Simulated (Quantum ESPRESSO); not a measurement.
# Band structure of LiCl

LiCl, cubic, space group Fm3̄m (No. 225); a = 5.143 Å. These bands were taken from a PBE calculation by Quantum ESPRESSO (a plane-wave cutoff of 898 eV). Dots are the computed points. Zero is the top of the valence band.

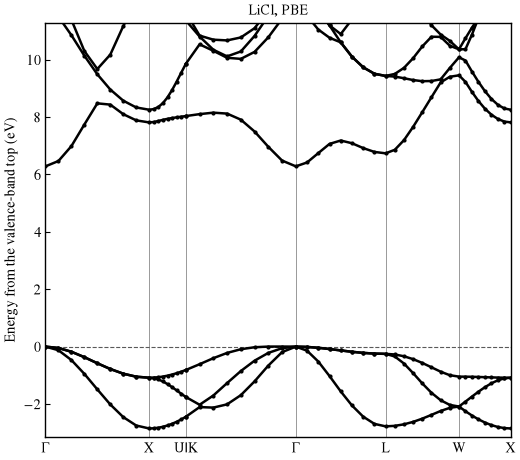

## Exercises

1. Where on the path does the valence band peak?
2. Where does the lowest empty state lie?
3. Is the gap on this path direct, and how large is it?

## Answers

1. Between Γ and K (about 13 % of the way from Γ).
2. At Γ.
3. It is indirect, but only by 2 meV: 6.28 eV.

Gaps from PBE tend to fall short of measured ones, often by a third or more.

Wall times in the study that this comes from, which may hold more runs than are used here (Quantum ESPRESSO's pw.x, PBE, LiCl, 2 atoms, cutoff 66 Ry), all on 4 MPI ranks of Arm Neoverse V1, shared host:

| run | k-mesh | wall time |
| --- | --- | --- |
| SCF | 8×8×8 | 3.4 s |
| bands at fixed density | – | 2.8 s |

Each time is that of one step. Some steps read the files of earlier runs, which need not all be listed here.

[This study's Quantum ESPRESSO runs used version 7.5.]
